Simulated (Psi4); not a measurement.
# CsBr (SMILES [Br][Cs]): HF/def2-QZVP (density fitting, core potential)

Aim: a structure relaxation of CsBr. 

The results are computed with Psi4 1.11.

## (1) The molecule

CsBr has 2 atoms, charge 0, and is taken as a singlet. SMILES: `[Br][Cs]`. Geometry: the measured bond length. The run starts from this shape.

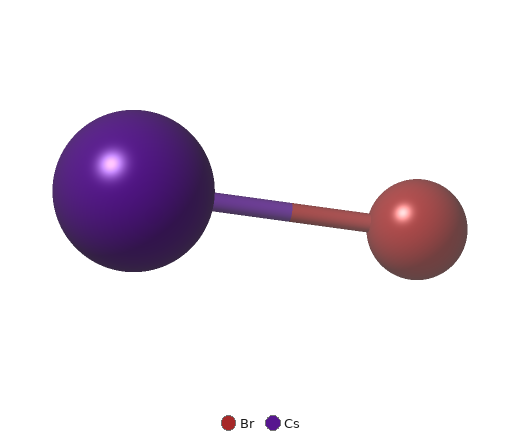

Viewed from a chosen angle; bromine red, caesium purple.

## (2) A geometry optimisation at HF/def2-QZVP (density fitting, core potential)

Contents of job.in:

```
memory 1.6 GB

molecule {
  0 1
  Br     0.000000     0.000000     0.000000
  Cs     0.000000     0.000000     3.072251
  symmetry c1
}

set {
  basis def2-QZVP
  geom_maxiter 40
}

optimize('hf')
```

Launch:

```
psi4 job.in job.out -n 1
```

**Question.** What will come out? Wanted: total energy at the end; dipole moment; HOMO energy; LUMO energy; HOMO–LUMO gap; bond length.

Computed results:

At HF/def2-QZVP (density fitting, core potential):

| quantity | value |
| --- | --- |
| total energy at the end | -2592.41820 Eh |
| dipole moment | 12.18 D |
| HOMO energy | -8.28 eV |
| LUMO energy | -0.32 eV |
| HOMO–LUMO gap | 7.96 eV |
| bond length | 3.203 Å |

In words: At the final geometry: Bond lengths: Br1–Cs2 3.203 Å. The optimisation took 5 steps and changed the energy by -0.033 eV. The measured bond length is 3.072 Å (Huber and Herzberg, Constants of Diatomic Molecules); the computed value is 0.131 Å (4 %) too high.

**Sources of the measured values.**

Huber and Herzberg, Constants of Diatomic Molecules quotes, for the gas: bond length 3.07225 Å.

The Psi4 run behind this (2 atoms in its input) took 18 s of wall time on one thread of Intel Xeon 6975P-C (Granite Rapids). The host was shared with other jobs.
